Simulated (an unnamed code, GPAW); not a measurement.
**Energy-loss spectra of SnI2 (model structure) at finite momentum**

What would EELS show for SnI2 (model structure) at finite q? The structure is a model built here, which may or may not match a known phase. The cell is first relaxed with the unnamed code.

Main program and level: GPAW 26.7.0; DFT, PBE, plane-wave PAW (GPAW data sets), scalar-relativistic, RPA, finite momentum transfer.

## 1. The starting structure

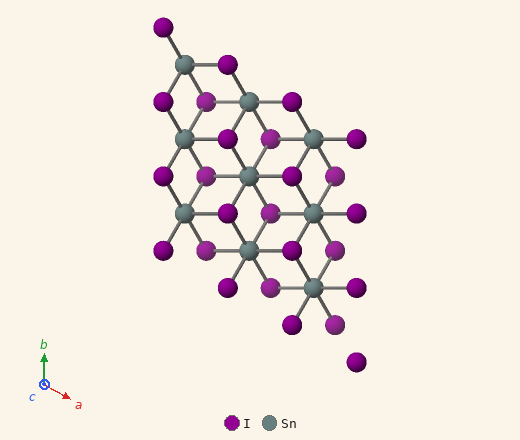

The cell as given, from above (iodine purple, tin teal). 3×3×1 cells are drawn. Bonds to atoms that aren't drawn are left out. Some periodic images of atoms are drawn too.

The cell holds 3 atoms: 2 I and 1 Sn. Its edges and angles: a = 4.307 Å, b = 4.307 Å, c = 30.882 Å, α = 90.0°, β = 90.0°, γ = 120.0°. All Ge replaced by Sn in a single layer of GeI2. Vacuum lies along c. The height across the vacuum is the one that the program set for its solve, not the one typed.

Coordinates:

```cif
data_structure
_symmetry_space_group_name_H-M 'P 1'
_symmetry_Int_Tables_number 1
_cell_length_a 4.3074
_cell_length_b 4.3074
_cell_length_c 30.8817
_cell_angle_alpha 90.000
_cell_angle_beta 90.000
_cell_angle_gamma 120.000
_cell_volume 496.22
loop_
_atom_site_label
_atom_site_type_symbol
_atom_site_fract_x
_atom_site_fract_y
_atom_site_fract_z
_atom_site_occupancy
I1 I 0.00000 0.00000 0.37135 1
I2 I 0.66667 0.33333 0.25669 1
Sn3 Sn 0.33333 0.66667 0.31402 1
```

## 2. Relaxation

The structure was built or cut out here, so it is relaxed before any spectrum is computed.

This step: DFT, PBE, plane-wave PAW, default files, scalar-relativistic, relaxation (unnamed code).

Contents of input.yaml:

```yaml
crystal:
  lattice:
    - [4.3074447241, 0.0, 0.0]
    - [-2.153722362, 3.7303565565, 0.0]
    - [0.0, 0.0, 19.395]
  atoms:
    - { symbol: I, position: [0.0, 0.0, 0.59128295] }
    - { symbol: I, position: [0.6666666667, 0.3333333333, 0.40871705] }
    - { symbol: Sn, position: [0.3333333333, 0.6666666667, 0.5] }
  periodic: [true, true, false]
kpoints:
  mp_grid: { grid: [6, 6, 1] }
scf:
  occupations: { method: fermi_dirac, width: 0.05 }
hamiltonian:
  xc: pbe
output:
  forces: true
  stress: true
relax:
  f_tol: 0.02
  max_steps: 50
  cell: {}
```

Command:

```bash
$ dft run input.yaml --threads 1 --pin off --max-ram 4096MiB --backend cpu --events-out ev --progress --plain --runs-dir out
```

Numbers of over 12 decimals in the logs are rounded to 6 here.

The log of the run:

```text
[...]
F+E_penalty+E_count = -21051.62012001 eV   max|allowed force component| = 2.407e-3 eV/Å   (the final SCF, on the basis selected at the relaxed cell)
  cell:  # Å, volume = 560.4161 Å³
    - [4.577614, -3.067817237157861e-11, 0]
    - [-2.288807, 3.964330, 0]
    - [0, 0, 30.881731261]
  atoms:
    - { symbol: I, position: [1.106976970765402e-18, 1.106976970765404e-18, 0.373759] }
    - { symbol: I, position: [0.666667, 0.333333, 0.254282] }
    - { symbol: Sn, position: [0.333333, 0.666667, 0.314021] }
[key lines of the parts left out:]
SCF converged after 9 iterations
Free energy (F): -21051.620120 eV
Fermi energy:    -4.936261 eV
P = ½ c Tr σ = 0.0021 N/m
```

Wall time 41 s (1 thread of Arm Neoverse V1, shared host); peak memory 0.65 GiB.

With the open boundary the program solves in a cell lengthened to 30.9 Å along the normal; volumes below are of that cell.

The steps of the relaxation:

| step | energy less that of the first step (eV) | largest force component (eV/Å) | volume (Å³) |
| --- | --- | --- | --- |
| 1 | 0.0000 | 0.9520 | 496.22 |
| 2 | -0.2333 | 0.0282 | 509.61 |
| 3 | -0.2614 | 0.0252 | 525.09 |
| 4 | -0.2853 | 0.0080 | 556.24 |
| 5 | -0.2856 | 0.0019 | 560.42 |
| 6* | -0.2872 | 0.0024 | 560.42 |

Relaxation steps marked * repeat the geometry before them on a plane-wave basis chosen anew for their cell, so energy and pressure can jump there.

Forces are held to the 12 operations that the run works with; a distortion that breaks them can't arise in this run.

| cell as run | before | after | change |
| --- | --- | --- | --- |
| a (Å) | 4.307 | 4.578 | +6.3 % |
| b (Å) | 4.307 | 4.578 | +6.3 % |

The atoms that moved most (Å, along periodic axes as changes of fractional coordinates times the final cell, across vacuum about the mean position):

| atom | dx | dy | dz | length |
| --- | --- | --- | --- | --- |
| I2 | 0.000 | 0.000 | -0.074 | 0.074 |
| I1 | 0.000 | 0.000 | 0.074 | 0.074 |

Final coordinates:

```xyz
3
Lattice="4.5776 0.0000 0.0000 -2.2888 3.9643 0.0000 0.0000 0.0000 30.8817" Properties=species:S:1:pos:R:3
I     0.0000    0.0000   11.5423
I     2.2888    1.3214    7.8527
Sn    0.0000    2.6429    9.6975
```

The relaxation ends with a largest force component of 0.0024 eV/Å.

## 3. Ground state

The self-consistent density comes first; it also tells whether there is a gap, which decides the occupations and the need for a Drude term.

This step: DFT, PBE, plane-wave PAW (GPAW data sets), scalar-relativistic, ground state (GPAW 26.7.0).

The cell differs from the one that the last finished run ended in (c 30.882 → 19.395 Å).

Contents of gs.py:

```python
from ase import Atoms
from ase.dft.bandgap import bandgap
from gpaw import GPAW, PW, FermiDirac

atoms = Atoms(['I', 'I', 'Sn'],
              cell=[[4.577613869233, 0.000000000000, 0.000000000000],
                    [-2.288806934616, 3.964329899472, 0.000000000000],
                    [0.000000000000, 0.000000000000, 19.395000000000]],
              scaled_positions=[[0.000000000000, 0.000000000000, 0.595118422800],
                                [0.666666666667, 0.333333333333, 0.404881577200],
                                [0.333333333333, 0.666666666667, 0.500000000000]],
              pbc=[True, True, False])
atoms.calc = GPAW(mode=PW(400), xc='PBE', kpts={'size': (6, 6, 1), 'gamma': True},
                  occupations=FermiDirac(0.05), maxiter=150, txt='gs.txt')
print('energy (eV)', atoms.get_potential_energy())
print('Fermi level (eV)', atoms.calc.get_fermi_level())
print('valence electrons', atoms.calc.get_number_of_electrons())
print('gap (eV)', bandgap(atoms.calc, output=None)[0])
print('direct gap (eV)', bandgap(atoms.calc, direct=True, output=None)[0])
atoms.calc.write('gs.gpw')
```

Command:

```bash
$ OMP_NUM_THREADS=1 python gs.py
```

The log of the run:

```text
__  _  _
 | _ |_)|_||  |
 |__||  | ||/\| - 26.7.0

Versions:
  Python: 3.12.14
  ASE:    3.29.0
  Numpy:  2.5.5
  Scipy:  1.18.1
  Libxc:  7.0.0

Input parameters:
  mode=PW(ecut=400.0),
  kpts=MonkhorstPack(size=(6, 6, 1), gamma=True),
  maxiter=150,
  occupations=Occupations(name='fermi-dirac', width=0.05, fixmagmom=False),
  xc=XC(name='PBE')

Diagonalizing LCAO Hamiltonian
Converting LCAO to pw mode

       I
[...]
|         15 |        -0.095 |     0.000 |
|         16 |        -0.095 |     0.000 |

Gap: 2.072 eV
Transition (v -> c):
  (s=0, k=2, n=13, [0.33, -0.17, 0.00]) -> (s=0, k=0, n=14, [0.00, 0.00, 0.00])
Direct/indirect transitions are different
Direct gap: 2.439 eV
Transition at: (s=0, k=0, n=13, [0.00, 0.00, 0.00])
vacuum-level: 3.002  # V

--- standard output ---
energy (eV) -8.514519
Fermi level (eV) -1.943729
valence electrons 28.0
gap (eV) 2.072064
direct gap (eV) 2.438855
[key lines of the parts left out:]
Converged in 9 steps
Free energy:      -8.514519
dipole moment: (-11.594268, -19.197793, 0.000181)  # |e|*Ang
```

Numbers from this step:

| Quantity | Value |
| --- | --- |
| energy | -8.515 eV |
| Fermi energy | -1.944 eV |
| gap on the k-mesh | 2.072 eV |
| direct gap on the mesh | 2.439 eV |
| electrons | 28 |

There is a gap, 2.07 eV on this mesh (points off the mesh can give less).

## 4. Bands for the response

The response needs many more empty bands than the density does.

This step: DFT, PBE, plane-wave PAW (GPAW data sets), scalar-relativistic, bands at fixed density (GPAW 26.7.0).

Contents of nscf.py:

```python
from ase.dft.bandgap import bandgap
from gpaw import GPAW, FermiDirac

calc = GPAW('gs.gpw').fixed_density(kpts={'size': (18, 18, 1), 'gamma': True}, nbands=70, convergence={'bands': 64},
                                    occupations=FermiDirac(0.001), txt='nscf.txt')
print('gap (eV)', bandgap(calc, output=None)[0])
print('direct gap (eV)', bandgap(calc, direct=True, output=None)[0])
print('top band over the Fermi level (eV)', min(calc.get_eigenvalues(kpt=k)[63] for k in range(len(calc.get_ibz_k_points()))) - calc.get_fermi_level())
calc.write('full.gpw', mode='all')
```

Command:

```bash
$ OMP_NUM_THREADS=1 python nscf.py
```

The log of the run:

```text
Diagonalizing LCAO Hamiltonian
Converting LCAO to pw mode
convergence criteria:
- Maximum integral of absolute [eigenst]ate change: 4e-08 eV^2 / valence electron
maximum number of iterations: 150

SCF iterations
|iter     |      energy | eigst |  dens |
|iter:   1||             | +3.58 |       |
|iter:   2||             | +2.17 |       |
|iter:   3||             | +1.20 |       |
[...]
|iter:  21||             | -7.13 |       |
|iter:  22||             | -7.36 |       |
|iter:  23||             | -7.56c|       |
SCF steps: 23
  __  _  _
 | _ |_)|_||  |
 |__||  | ||/\| - 26.7.0

Versions:
  Python: 3.12.14
  ASE:    3.29.0
  Numpy:  2.5.5
  Scipy:  1.18.1
  Libxc:  7.0.0

Input parameters:
  mode=PW(ecut=400.0),
  convergence={'bands': 64},
  gpts=array([24, 24, 90]),
  kpts=MonkhorstPack(size=(18, 18, 1), gamma=True),
  maxiter=150,
  nbands=70,
  occupations=Occupations(name='fermi-dirac', width=0.001, fixmagmom=False),
  parallel={},
  xc=XC(name='PBE')

--- standard output ---
gap (eV) 2.045245
direct gap (eV) 2.434747
top band over the Fermi level (eV) 16.482334
```

This step gave:

```
gap on the k-mesh      : 2.045 eV
direct gap on the mesh : 2.435 eV
```

## 5. Loss at finite momentum

The inverse dielectric function at finite momentum is what electrons and inelastic X-rays measure.

This step: DFT, PBE, plane-wave PAW (GPAW data sets), scalar-relativistic, RPA, finite momentum transfer (GPAW 26.7.0).

Contents of eels.py:

```python
import numpy as np
from gpaw.response.df import DielectricFunction

df = DielectricFunction('full.gpw', frequencies={'type': 'nonlinear', 'domega0': 0.03, 'omega2': 8},
                        ecut=50,
                        eta=0.15,
                        nbands=64,
                        truncation='2D',
                        txt='df.txt')
for i, q_c in enumerate([[0.0555555556, 0.0555555556, 0.0000000000], [0.1111111111, 0.1111111111, 0.0000000000], [0.2222222222, 0.2222222222, 0.0000000000], [0.3333333333, 0.3333333333, 0.0000000000], [0.5000000000, 0.5000000000, 0.0000000000]]):
    df.get_eels_spectrum(xc='RPA', q_c=np.array(q_c), filename=f'eels_{i}.csv')
```

Command:

```bash
$ OMP_NUM_THREADS=1 python eels.py
```

The log of the run:

```text
Using integrator: PointIntegrator
NonLinearFrequencyDescriptor(from 0.000 to 39.674 eV, 434 points)
Nonperiodic BCs:  [False False  True]
Using integrator: PointIntegrator
NonLinearFrequencyDescriptor(from 0.000 to 39.674 eV, 434 points)
Nonperiodic BCs:  [False False  True]

Calculating chi0 body with:
    Ground state adapter containing:
    Number of spins: 1
    Number of kpoints: 324
    Number of irreducible kpoints: 37
    Number of completely occupied states: 14
    Number of partially occupied states: 14

    Linear response parametrization:
    q_c: [0.0555555556, 0.0555555556, 0.0]
    Number of frequency points: 434
    Planewave cutoff: 50.0
    Number of bands: 64
    Number of planewaves: 299
    Broadening (eta): 0.15

Integrating chi0 body.

Symmetries of q_c:
    Direct symmetries (Uq -> q): 1
    Indirect symmetries (TUq -> q): 1
In total 2 allowed symmetries.

171 groups of equivalent kpoints. 47.222222% reduction.

Integral kind: spectral function
```

This step gave:

```
centre of weight of the strongest loss peak in the window : 5.947 eV
```

The loss function −Im 1/ε(q,E) has structure finer than the step of the table below, so its rows give means over 2 eV, whole bins alone (the curve runs from 0 to 16.4 eV). Peaks (eV: height): q = 0.15 Å⁻¹ 6.0: 1.72, 11.1: 0.840; q = 0.31 Å⁻¹ 6.1: 0.930, 12.1: 0.644; q = 0.61 Å⁻¹ 6.3: 0.338; q = 0.92 Å⁻¹ 7.0: 0.170; q = 1.37 Å⁻¹ 5.1: 0.0550, 7.4: 0.0837.

The momentum lies along (0.50, 0.87, 0.00); shown as far as the bands summed reach, 16 eV; for a sheet the height is as the program scales it. Loss function −Im 1/ε(q,E) against energy loss; means over each step:

| energy loss (eV) | q = 0.15 Å⁻¹ | q = 0.31 Å⁻¹ | q = 0.61 Å⁻¹ | q = 0.92 Å⁻¹ | q = 1.37 Å⁻¹ |
| --- | --- | --- | --- | --- | --- |
| 2 | 0.0182 | 0.00858 | 0.00373 | 0.00190 | 0.00125 |
| 4 | 0.216 | 0.0907 | 0.0464 | 0.0279 | 0.0217 |
| 6 | 0.894 | 0.490 | 0.225 | 0.0890 | 0.0291 |
| 8 | 0.562 | 0.328 | 0.194 | 0.146 | 0.0600 |
| 10 | 0.668 | 0.433 | 0.239 | 0.161 | 0.0923 |
| 12 | 0.700 | 0.591 | 0.320 | 0.235 | 0.148 |
| 14 | 0.390 | 0.478 | 0.364 | 0.232 | 0.159 |

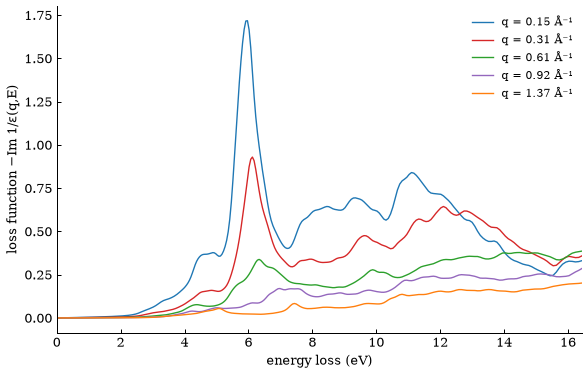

Loss function −Im 1/ε(q,E) against energy loss.

## 6. Another setting tried

In this try the input is made faulty on purpose, to show what that does.

Contents of eels.py:

```python
import numpy as np
from gpaw.response.df import DielectricFunction

df = DielectricFunction('full.gpw', frequencies={'type': 'nonlinear', 'domega0': 0.03, 'omega2': 8},
                        ecut=50,
                        eta=0.15,
                        nbands=64,
                        truncation='2D',
                        txt='df.txt')
for i, q_c in enumerate([[0.0137000000, 0.0000000000, 0.0000000000]]):
    df.get_eels_spectrum(xc='RPA', q_c=np.array(q_c), filename=f'eels_{i}.csv')
```

Command:

```bash
$ OMP_NUM_THREADS=1 python eels.py
```

The log of the run:

```text
Using integrator: PointIntegrator
NonLinearFrequencyDescriptor(from 0.000 to 39.674 eV, 434 points)
Nonperiodic BCs:  [False False  True]
Using integrator: PointIntegrator
NonLinearFrequencyDescriptor(from 0.000 to 39.674 eV, 434 points)
Nonperiodic BCs:  [False False  True]

Calculating chi0 body with:
    Ground state adapter containing:
    Number of spins: 1
    Number of kpoints: 324
    Number of irreducible kpoints: 37
    Number of completely occupied states: 14
    Number of partially occupied states: 14

    Linear response parametrization:
    q_c: [0.0137, 0.0, 0.0]
    Number of frequency points: 434
    Planewave cutoff: 50.0
    Number of bands: 64
    Number of planewaves: 305
    Broadening (eta): 0.15

Integrating chi0 body.

Symmetries of q_c:
    Direct symmetries (Uq -> q): 2
    Indirect symmetries (TUq -> q): 0
In total 2 allowed symmetries.

171 groups of equivalent kpoints. 47.222222% reduction.

Integral kind: spectral function

--- standard output ---
[traceback left out]
ValueError: Requested k-point is not on the grid. Please check that your q-points of interest are commensurate with the k-point grid.
```

The program refused the input before any cycle.

The program's message: “ValueError: Requested k-point is not on the grid. Please check that your q-points of interest are commensurate with the k-point grid.”

The fault put into the input: a momentum transfer that is no difference of mesh points.

The base run's input doesn't have this fault.

## 7. Outcome

| Property | Result |
| --- | --- |
| centre of weight of the strongest loss peak in the window (loss at finite momentum, q = 0.15 per Å) | 5.95 eV |

**Reading.** At q = 0.15 Å⁻¹ the loss function has distinct maxima near 5.9 eV, 9.3 eV and 11.1 eV. Heights and fine structure depend on the k-mesh and the broadening typed. Spin-orbit coupling is left out although heavy atoms are present. The window ends at 16 eV, and stronger loss can lie above it. Excitons are missing, and the PBE gap sets the onset of loss too low as a rule.

[Machine, clock and banner lines and Python warnings are left out of the logs.]

[Logs are printed without paths, hosts, clocks, repeated set-up lines and the standing remarks that a program may print on its own settings, such as how far it seeks lower states.]

[Hosts, paths, dates, database ids (printed as entryN), source tags and the programs' standing remarks are cut or masked in the printed files.]
